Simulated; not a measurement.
# BaWO4 (I4_1/a): a sound gap and some common mistakes

A sound r2SCAN run on BaWO4 (I4_1/a) is set beside faulty ones.

Calculated with an electronic-structure code; DFT, r2SCAN, plane waves, PAW.

In doubt: too few empty bands were carried (step 4), so the values of those runs are not to be relied on.

**1. The starting structure**

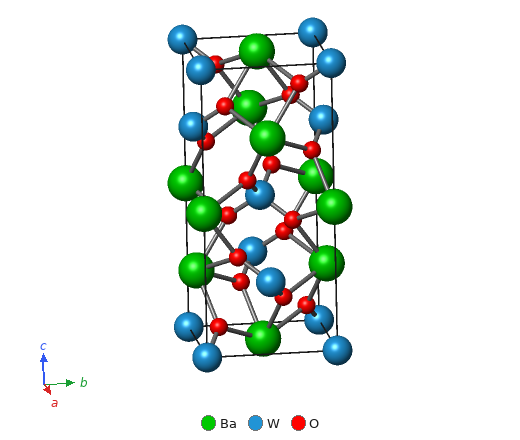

The cell as given, slightly off an axis (barium green, tungsten blue, oxygen red). This picture shows the conventional cell, with its axes. Bonds to atoms that aren't drawn are left out. Some periodic images of atoms are drawn too.

The cell and positions are those that the Materials Project relaxed with its own functionals (PBE, PBE+U or r2SCAN), kept fixed. In the band run's own cell and settings the largest force is 0.45 eV/Å. Spin-orbit coupling is left out unless a step names it. The default PAW set here is soft_2. Its files were made with PBE.

**2. The sound run: r2SCAN bands**

The cheap functional maps the bands first; the places of the edges decide which points the dearer methods must see.

Contents of input.yaml:

```yaml
crystal:
  lattice:
    - [-2.833365905, 2.833365905, 6.36926687]
    - [2.833365905, -2.833365905, 6.36926687]
    - [2.833365905, 2.833365905, -6.36926687]
  atoms:
    - { symbol: Ba, position: [0.25, 0.75, 0.5] }
    - { symbol: Ba, position: [0.5, 0.5, 0.0] }
    - { symbol: W, position: [0.75, 0.25, 0.5] }
    - { symbol: W, position: [0.0, 0.0, 0.0] }
    - { symbol: O, position: [0.15214477, 0.04689186, 0.35623995] }
    - { symbol: O, position: [0.69065191, 0.79590482, 0.64376005] }
    - { symbol: O, position: [0.05934809, 0.45409518, 0.85623995] }
    - { symbol: O, position: [0.54590482, 0.40214477, 0.60525291] }
    - { symbol: O, position: [0.20409518, 0.84785523, 0.89474709] }
    - { symbol: O, position: [0.95310814, 0.30934809, 0.10525291] }
    - { symbol: O, position: [0.79689186, 0.94065191, 0.39474709] }
    - { symbol: O, position: [0.59785523, 0.20310814, 0.14376005] }
kpoints:
  mp_grid: { grid: [6, 6, 6] }
  band_path:
    path:
      - [[0.0, 0.0, 0.0], [0.0, 0.0, 0.5], [0.25, 0.25, 0.25], [0.0, 0.5, 0.0], [0.0, 0.0, 0.0], [0.5, 0.5, -0.5], [0.29947279, 0.70052721, -0.29947279]]
      - [[-0.29947279, 0.29947279, 0.29947279], [0.0, 0.0, 0.0]]
      - [[0.0, 0.0, 0.5], [-0.09894559, 0.09894559, 0.5]]
      - [[0.5, 0.5, -0.09894559], [0.5, 0.5, -0.5]]
    npoints: 10
hamiltonian:
  xc: r2scan
scf:
  occupations: { method: fermi_dirac, width: 0.02 }
  n_extra_bands: 8
output:
  eigenvalues: true
  forces: true
  stress: true
  write_density: true
  write_potential: true
  elf: true
  volumetric_format: npy
```

Started as:

```
$ dft run input.yaml --threads 3 --pin off --max-ram 92160MiB --backend cuda --events-out ev --progress --plain --runs-dir out --devices 1 --max-vram 13GiB
```

Numbers of over 12 decimals in the logs are rounded to 6 here.

What it wrote:

```text
scf.n_extra_bands = 8 over 48 filled bands (N_el = 96.0): the run solves 56 bands
GPUs: using 1 of 1 available (devices: 1).
Engine: dft, x86_64-unknown-linux-gnu
Pseudopotentials: kind: paw
Pseudopotential: Ba, paw, valence charge 10, recommended cutoff 500 eV (meta_gga), Ba.paw
Pseudopotential: W, paw, valence charge 14, recommended cutoff 500 eV (meta_gga), W.paw
Pseudopotential: O, paw, valence charge 6, recommended cutoff 500 eV (meta_gga), O.paw
Functional definition: r2SCAN
  parameter k0 = 0.174
  parameter k1 = 0.065
  parameter a1 = 4.9479
  exchange = r2scan_x(k0 = k0, k1 = k1, a1 = a1)
  correlation = r2scan_c
device memory: the entry about to start is reckoned to put 5.2 GiB on a device that reports 67.7 GiB free (of which the cap on the GPU budget leaves the run 13.0 GiB)
GPU FFT provider: cuFFT
GPU libraries: cuBLAS 13.8.2, cuFFT 12.4.0, cuSOLVER 12.3.4
Crystal: 12 atoms, lattice volume = 204.529 Å³
Basis set: ecut = 500 eV, 5199 PW (Γ), exchange–correlation on 240×240×240 points (64 copies of the dense FFT grid, shifted against one another)
Bands: 56, of which v1, the nominal top of the filled ones, is band 48 counted from 1 (47 counted from 0)
Symmetry: 8 space group operations
Space group: I41/a (ITA 88), of the structure as read, at distance tolerance 5.9e-5 Å
k-points: 36 of 216
Non-local potential: Ba, projectors of the file, l = 0: 3, l = 1: 2, l = 2: 2, l = 3: 2
Non-local potential: W, projectors of the file, l = 0: 3, l = 1: 2, l = 2: 2, l = 3: 1
Non-local potential: O, projectors of the file, l = 0: 2, l = 1: 2, l = 2: 1
PAW form: soft (Blöchl's): semilocal exchange-correlation on the pseudo side does not see the compensation charge
PAW frozen core: Ba, regenerated for the run's functional (the file was generated under x = pbe(κ = 0.804, μ = 0.219515), c = pbe(β = 0.066725))
PAW frozen core: W, regenerated for the run's functional (the file was generated under x = pbe(κ = 0.804, μ = 0.219515), c = pbe(β = 0.066725))
PAW frozen core: O, regenerated for the run's functional (the file was generated under x = pbe(κ = 0.804, μ = 0.219515), c = pbe(β = 0.066725))
PAW one-centre angular grid: Ba, 302 points (default); XC on 160 Gauss nodes
PAW one-centre angular grid: W, 590 points (default); XC on 160 Gauss nodes
PAW one-centre angular grid: O, 302 points (default); XC on 160 Gauss nodes
Initial density: superposition of atomic densities (neutral atoms: chi_scale 0, normalization atom), corrected by the library's trained network
Initial wavefunctions: pseudopotential atomic-orbital guess
GPU buffer pool allocated for 216000 grid points (all kernels)
GPU transforms: local potential and band sums: pruned to the plane-wave sphere, on 60×60×60
[...]
SCF iter   5: F=—  HF=-37285.866298 eV  |F-HF|=—  |Δ(HF+E_count)|=   1.36e-4  Δρ=1.04e-4  dr2=3.29e-5  dr2_τ=1.59e-6  ethr=2.19e-7  ⟨swp⟩=2.0  Hψ=3225  notcnv=0  defer=143
SCF iter   6: F=—  HF=-37285.866462 eV  |F-HF|=—  |Δ(HF+E_count)|=   1.65e-4  Δρ=2.07e-5  dr2=1.05e-6  dr2_τ=1.31e-7  ethr=3.42e-8  ⟨swp⟩=2.4  Hψ=3424  notcnv=0  defer=143
SCF iter   7: F=-37285.866463 eV  HF=-37285.866463 eV  |F-HF|=3.07e-8  |Δ(HF+E_count)|=   4.42e-7  Δρ=5.30e-6  dr2=8.38e-8  dr2_τ=5.80e-9  ethr=1.04e-10  ⟨swp⟩=18.4  Hψ=24447  notcnv=0
SCF 1 converged in 7 iterations: F = -37285.866463 eV  dr2 = 8.38e-8
[...]
device memory: the entry about to start is reckoned to put 3.0 GiB on a device that reports 59.3 GiB free (of which the cap on the GPU budget leaves the run 13.0 GiB)
NSCF: frozen V_eff on 94 k-points
SCF converged after 7 iterations
Free energy (F): -37285.866463 eV
Harris-Foulkes:  -37285.866463 eV  (|F-HF|=3.07e-8)
Internal energy: -37285.866463 eV  (E = F + TS)
E sigma→0 (E₀):  -37285.866463 eV
Fermi energy:    7.986406 eV
--- Per-component energies (eV) ---
  E_band       = -822.169846
  E_kinetic    = 2635.363767
  E_local      = -6734.876985  (includes V_loc(G=0)·N_el)
  E_nonlocal   = 489.960489
  E_hartree    = 2487.554908
  E_xc         = -1396.345524
  E_vxc        = -1657.812818  (∫ρ·V_xc dr)
  E_paw        = -28965.984384  (= ΣΔE_a)
  E_vpaw       = -627.584358  (= ΣTr[D̂ρ^β])
  E_aug_tail   = 0.008006  (compensation charges beyond the density's cutoff)
  E_vtau       = 97.648248  (kinetic-family band-sum trace: ∫τ·v_τ [+ j·A + Jᵃ·Aᵃ] dr)
  E_ewald      = -5800.256147
  E_core_change = -1.290593  (= ΣΔE_core)
  E_smearing   = -0.000000  (= −TS)
  E_closure    = 0.000000  (closes the sum)
  Σ components = -37285.866463   (vs F -37285.866463, Δ=0.00e0)
--- Forces (eV/Å), atoms counted from 1 ---
  atom   1  Ba     0.00000000     0.00000000     0.00000000
  atom   2  Ba     0.00000000    -0.00000000     0.00000000
  atom   3  W      0.00000000     0.00000000     0.00000000
  atom   4  W      0.00000000     0.00000000     0.00000000
  atom   5  O     -0.18268749    -0.32971010     0.24863861
  atom   6  O      0.18268749     0.32971010     0.24863861
  atom   7  O     -0.18268749    -0.32971010    -0.24863861
  atom   8  O     -0.32971010     0.18268749     0.24863861
  atom   9  O      0.32971010    -0.18268749    -0.24863861
  atom  10  O     -0.32971010     0.18268749    -0.24863861
  atom  11  O      0.32971010    -0.18268749     0.24863861
  atom  12  O      0.18268749     0.32971010    -0.24863861
  max |Σ_I F_I| component: 2.78e-17 eV/Å
--- Stress (GPa, compression-positive) ---
       -2.291691      -0.000002       0.000000
        0.000002      -2.291691       0.000000
        0.000000       0.000000      -2.147069
  P = ⅓ Tr σ = -2.2435 GPa (-22.435 kbar)
--- Band table (eV; the first three rows and the last of 36) ---
  k-point 0: bands = [... 44 lower, 4.9325, 5.1585, 5.4008, 5.4008, 10.5816, 10.7838, 10.9734, 11.1209, ... 4 higher]
  k-point 1: bands = [... 44 lower, 4.9733, 5.1217, 5.2352, 5.3604, 10.6735, 10.8387, 10.9443, 11.1772, ... 4 higher]
  k-point 2: bands = [... 44 lower, 5.0253, 5.0527, 5.1485, 5.2438, 10.7185, 10.7917, 10.9896, 11.1901, ... 4 higher]
  k-point 35: bands = [... 44 lower, 5.1399, 5.1399, 5.2997, 5.2997, 10.5588, 10.5588, 10.8363, 10.8363, ... 4 higher]
```

Elapsed: 21 s, on 1 × NVIDIA H100 80GB HBM3 (shared by 6 runs) with 3 threads of AMD EPYC 7R13 (Zen 3), shared host; peak memory 1.8 GiB.

This step gave:

| Item | Value |
| --- | --- |
| pressure | -2.243 GPa |
| filled bands | 48 |
| gap | 5.158 eV |
| valence top at | Γ |
| conduction bottom at | M |
| least direct gap | 5.181 eV |

The gap is indirect, with the least direct gap 0.02 eV higher.

**3. Faulty input 1**

input.yaml, the sections that differ from step 2:

```yaml
kpoints:
  mp_grid: { grid: [6, 6, 6] }
  band_path:
    path:
      - [0.0, 0.0, 0.0]
      - [0.0, 0.0, 0.5]
      - [0.25, 0.25, 0.25]
      - [0.0, 0.5, 0.0]
      - [0.5, 0.5, -0.5]
      - [0.29947279, 0.70052721, -0.29947279]
      - [-0.29947279, 0.29947279, 0.29947279]
      - [-0.09894559, 0.09894559, 0.5]
    npoints: 1
scf:
  occupations: { method: fermi_dirac, width: 0.05 }
  n_extra_bands: 8
  max_iter: 60
output:
  eigenvalues: true
  forces: true
  stress: true
total_charge: 1
# crystal, hamiltonian: as in step 2
```

What it wrote:

```text
[...]
GPUs: using 1 of 1 available (devices: 1).
[...]
GPU FFT provider: cuFFT
GPU libraries: cuBLAS 13.8.2, cuFFT 12.4.0, cuSOLVER 12.3.4
Crystal: 12 atoms, lattice volume = 204.529 Å³
Basis set: ecut = 500 eV, 5199 PW (Γ), exchange–correlation on 240×240×240 points (64 copies of the dense FFT grid, shifted against one another)
Bands: 56, of which v1, the nominal top of the filled ones, is band 48 counted from 1 (47 counted from 0)
Symmetry: 8 space group operations
[...]
k-points: 36 of 216
[...]
GPU buffer pool allocated for 216000 grid points (all kernels)
[...]
SCF iter   1: F=—  HF=-37291.145117 eV  |F-HF|=—  |Δ(HF+E_count)|=         —  Δρ=1.58e-2  dr2=5.76e-1  dr2_τ=7.60e-1  ethr=1.77e-3  ⟨swp⟩=7.6  Hψ=8529  notcnv=0
[...]
SCF iter   7: F=-37291.129192 eV  HF=-37291.129192 eV  |F-HF|=5.98e-9  |Δ(HF+E_count)|=   3.17e-7  Δρ=3.65e-6  dr2=1.86e-8  dr2_τ=3.82e-9  ethr=1.05e-10  ⟨swp⟩=13.0  Hψ=10842  notcnv=0
SCF 1 converged in 7 iterations: F = -37291.129192 eV  dr2 = 1.86e-8
[...]
NSCF: frozen V_eff on 8 k-points
SCF converged after 7 iterations
Free energy (F): -37291.129192 eV
[...]
Internal energy: -37291.025812 eV  (E = F + TS)
E sigma→0 (E₀):  -37291.077502 eV
Entropy (-TS):   -0.103380 eV (-8.615 meV/atom)
Fermi energy:    5.062500 eV
[...]
--- Forces (eV/Å), atoms counted from 1 ---
  atom   1  Ba     0.00000000     0.00000000     0.00000000
  atom   2  Ba     0.00000000    -0.00000000     0.00000000
  atom   3  W      0.00000000     0.00000000     0.00000000
  atom   4  W      0.00000000     0.00000000     0.00000000
  atom   5  O     -0.13740531    -0.31780520     0.16391429
  atom   6  O      0.13740531     0.31780520     0.16391429
  atom   7  O     -0.13740531    -0.31780520    -0.16391429
  atom   8  O     -0.31780520     0.13740531     0.16391429
  atom   9  O      0.31780520    -0.13740531    -0.16391429
  atom  10  O     -0.31780520     0.13740531    -0.16391429
  atom  11  O      0.31780520    -0.13740531     0.16391429
  atom  12  O      0.13740531     0.31780520    -0.16391429
  max |Σ_I F_I| component: 0.00e0 eV/Å
--- Stress (GPa, compression-positive) ---
        1.344722      -0.000004       0.000000
        0.000004       1.344722       0.000000
        0.000000       0.000000       1.785770
  P = ⅓ Tr σ = 1.4917 GPa (14.917 kbar)
--- Band table (eV; the first three rows and the last of 36) ---
  k-point 0: bands = [... 44 lower, 4.7069, 4.8843, 5.1212, 5.1212, 10.4506, 10.6406, 10.8032, 10.9354, ... 4 higher]
  k-point 1: bands = [... 44 lower, 4.7449, 4.8529, 4.9647, 5.0826, 10.5339, 10.6859, 10.7690, 10.9808, ... 4 higher]
  k-point 2: bands = [... 44 lower, 4.7898, 4.7924, 4.8911, 4.9735, 10.5731, 10.6341, 10.8113, 10.9893, ... 4 higher]
  k-point 35: bands = [... 44 lower, 4.8835, 4.8835, 5.0234, 5.0234, 10.4435, 10.4435, 10.6870, 10.6870, ... 4 higher]
```

The job ended after 20 s (1 × NVIDIA H100 80GB HBM3 (shared by 6 runs) with 3 threads; peak memory 1.5 GiB; 17 s of CPU time).

It printed:

* Fermi energy: 5.062 eV
* pressure: 1.492 GPa

**Question.** What is the fault?

The run ended normally, though the input holds a fault or crude settings.

The fault: a charged cell. The added or removed charge fills or empties states, and the cell is no longer the neutral crystal; it is another system.

**4. Faulty input 2**

Contents of input.yaml:

```yaml
crystal:
  lattice:
    - [-5.3542855015, 5.3542855015, 12.0361698421]
    - [5.3542855015, -5.3542855015, 12.0361698421]
    - [5.3542855015, 5.3542855015, -12.0361698421]
  atoms:
    - { symbol: Ba, position: [0.25, 0.75, 0.5] }
    - { symbol: Ba, position: [0.5, 0.5, 0.0] }
    - { symbol: W, position: [0.75, 0.25, 0.5] }
    - { symbol: W, position: [0.0, 0.0, 0.0] }
    - { symbol: O, position: [0.15214477, 0.04689186, 0.35623995] }
    - { symbol: O, position: [0.69065191, 0.79590482, 0.64376005] }
    - { symbol: O, position: [0.05934809, 0.45409518, 0.85623995] }
    - { symbol: O, position: [0.54590482, 0.40214477, 0.60525291] }
    - { symbol: O, position: [0.20409518, 0.84785523, 0.89474709] }
    - { symbol: O, position: [0.95310814, 0.30934809, 0.10525291] }
    - { symbol: O, position: [0.79689186, 0.94065191, 0.39474709] }
    - { symbol: O, position: [0.59785523, 0.20310814, 0.14376005] }
kpoints:
  mp_grid: { grid: [2, 2, 2] }
hamiltonian:
  xc: r2scan
scf:
  occupations: { method: fermi_dirac, width: 0.1 }
  n_extra_bands: 8
  max_iter: 50
output:
  eigenvalues: true
  forces: true
  stress: true
  write_density: true
  write_potential: true
  elf: true
  volumetric_format: npy
```

What it wrote:

```text
[...]
GPUs: using 1 of 1 available (devices: 1).
[...]
concurrent solve slots: 2 of 3 are kept, ahead of what memory takes: no pass of the eigensolver takes more rounds on 2
[...]
GPU FFT provider: cuFFT
GPU libraries: cuBLAS 13.8.2, cuFFT 12.4.0, cuSOLVER 12.3.4
Crystal: 12 atoms, lattice volume = 1380.230 Å³
Basis set: ecut = 500 eV, 35011 PW (Γ), exchange–correlation on 432×432×432 points (64 copies of the dense FFT grid, shifted against one another)
Bands: 56, of which v1, the nominal top of the filled ones, is band 48 counted from 1 (47 counted from 0)
Symmetry: 8 space group operations
[...]
k-points: 4 of 8
[...]
GPU buffer pool allocated for 1259712 grid points (all kernels)
[...]
SCF iter   1: F=—  HF=-37211.813854 eV  |F-HF|=—  |Δ(HF+E_count)|=         —  Δρ=3.65e-2  dr2=7.96e1  dr2_τ=2.41e0  ethr=1.77e-3  ⟨swp⟩=5.0  Hψ=727  notcnv=0
[...]
SCF iter  30: F=-37204.791322 eV  HF=-37204.791322 eV  |F-HF|=1.16e-8  |Δ(HF+E_count)|=   8.47e-8  Δρ=3.20e-6  dr2=7.87e-8  dr2_τ=5.78e-9  ethr=1.04e-10  ⟨swp⟩=31.5  Hψ=3794  notcnv=0
SCF 1 converged in 30 iterations: F = -37204.791322 eV  dr2 = 7.87e-8
[...]
WARN: the bands leave out some 1.190e-2 electrons a cell, over the threshold 1e-3 (by scf.eigensolver.empty_state_threshold): the first level above them, at -2.2700 eV, would hold 4.700e-3 of 2 at k-index 2, k = (0.0000, -0.5000, 0.0000) — raise scf.n_extra_bands (try 64 bands in all)
WARN: The output density's exchange-correlation potential varies sharply where the density is thin. Do not read a vacuum level from v_tot or v_xc, or from such a field of the output density. On a cell that repeats whose density bears no net charge and no dipole along the vacuum's axis use v_es (v_loc + v_h of the components); under efield.dipole_correction with no amplitude use v_es + v_field, which holds any externa [...]
SCF converged after 30 iterations
Stability not told: four more passes, on both sides of the state, did not bear out a value that the check read (what they give back stands 4.3e-2 off what the trial steps together say and has a step dependence of 2.2e-3, where 2.0e-2 is allowed for the two together; they point to 1.8e-1, and to 1.4e-1 with those two taken off, where more than the noise floor of 2.0e-3 is asked); the value that it reports is 1.8e-1: no lower mode is shown, and none is ruled out
Free energy (F): -37204.791322 eV
[...]
Internal energy: -37203.196466 eV  (E = F + TS)
E sigma→0 (E₀):  -37203.993894 eV
Entropy (-TS):   -1.594855 eV (-132.905 meV/atom)
Fermi energy:    -2.875115 eV
[...]
--- Forces (eV/Å), atoms counted from 1 ---
  atom   1  Ba     0.00000000     0.00000000     0.00000000
  atom   2  Ba     0.00000000    -0.00000000     0.00000000
  atom   3  W     -0.00000000     0.00000000     0.00000000
  atom   4  W      0.00000000     0.00000000     0.00000000
  atom   5  O     -0.61443078    -0.98777718     0.92028078
  atom   6  O      0.61443078     0.98777718     0.92028078
  atom   7  O     -0.61443078    -0.98777718    -0.92028078
  atom   8  O     -0.98777718     0.61443078     0.92028078
  atom   9  O      0.98777718    -0.61443078    -0.92028078
  atom  10  O     -0.98777718     0.61443078    -0.92028078
  atom  11  O      0.98777718    -0.61443078     0.92028078
  atom  12  O      0.61443078     0.98777718    -0.92028078
  max |Σ_I F_I| component: 3.33e-16 eV/Å
--- Stress (GPa, compression-positive) ---
       -2.988772      -0.000001      -0.000000
        0.000001      -2.988772       0.000000
        0.000000       0.000000      -2.798532
  P = ⅓ Tr σ = -2.9254 GPa (-29.254 kbar)
--- Band table (eV) ---
  k-point 0: bands = [... 44 lower, -3.0341, -3.0270, -3.0182, -3.0182, -2.8695, -2.8509, -2.8450, -2.8347, ... 4 higher]
  k-point 1: bands = [... 44 lower, -3.0304, -3.0304, -3.0288, -3.0288, -2.8574, -2.8574, -2.8353, -2.8353, ... 4 higher]
  k-point 2: bands = [... 44 lower, -3.0310, -3.0286, -3.0266, -3.0240, -2.8576, -2.8531, -2.8402, -2.8348, ... 4 higher]
  k-point 3: bands = [... 44 lower, -3.0263, -3.0263, -3.0214, -3.0214, -2.8613, -2.8613, -2.8428, -2.8428, ... 4 higher]
```

The job ended after 33 s (1 × NVIDIA H100 80GB HBM3 (shared by 6 runs) with 3 threads; peak memory 4.4 GiB).

It printed:

| Property | Result |
| --- | --- |
| Fermi energy | -2.875 eV |
| pressure | -2.925 GPa |
| gap | 0.1488 eV |
| least direct gap | 0.1488 eV |

**Question.** What is the fault?

The run ended normally, though the input holds a fault or crude settings.

The fault: lattice typed in bohr. The numbers were read as ångström, so the cell is 1.89 times too long in every direction and the atoms are nearly free. The gap by band count reads 0.15 eV against 5.16 eV.

[end of part 1 of 2]

[Paths, hosts, dates, memory and timing lines, banners, echoed tables and standing remarks are left out of the program output.]

[Logs are printed without paths, hosts, clocks, repeated set-up lines and the standing remarks that a program may print on its own settings, such as how far it seeks lower states.]

[Runs of the session that timed out or met a known fault of the program may be left out.]

[Cells called generated may have been cut or substituted from an entry of the Crystallography Open Database or the Materials Project.]

[Hosts, paths, dates, database ids (printed as entryN), source tags and the programs' standing remarks are cut or masked in the printed files.]
